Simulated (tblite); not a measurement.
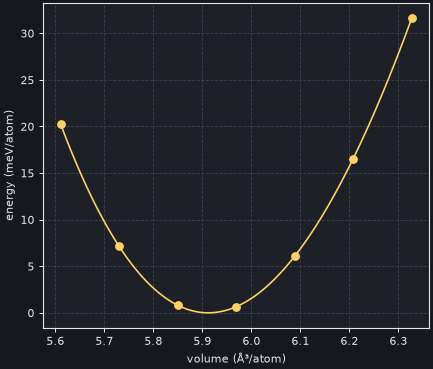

Plotted: energy against volume.

How it was computed, with tblite 0.8.0: tight-binding or semiempirical theory, no spin polarisation; energies at scaled volumes of the given cell, shape and fractions fixed, counted from the fit's minimum, third-order Birch-Murnaghan fit. Level: GFN1-xTB.

For which of these solids was it computed?
A. BN, P6_3mc (No. 186)
B. SnAu₅, R32 (No. 155)
C. CuI, P6_3mc (No. 186)

Answer. A, BN: energy from 0.65 meV/atom to 31.59 meV/atom, V0 5.912 Å³/atom, B0 388 GPa. The others give: CuI, energy from 0.20 meV/atom to 72.35 meV/atom, V0 30.04 Å³/atom, B0 53.3 GPa; SnAu₅, energy from 0.00 meV/atom to 89.08 meV/atom, V0 18.6 Å³/atom, B0 134 GPa.

For BN, limits of the calculation: gamma point supercell; shape and atomic fractions are frozen while scaling, which makes layered, chain and framework solids too stiff.

For CuI, limits of the calculation: gamma point supercell; shape and atomic fractions are frozen while scaling, which makes layered, chain and framework solids too stiff.

For SnAu₅, limits of the calculation: gamma point supercell; spin-orbit coupling left out, heavy elements; shape and atomic fractions are frozen while scaling, which makes layered, chain and framework solids too stiff.

Cost: 24 timed runs behind this took 2.8 to 85 s of wall time each (median 3.7 s), on one thread of Arm Neoverse V1 or Intel Xeon at 2.5 GHz (Skylake/Cascade Lake). The hosts were shared with other jobs, which can slow a run.
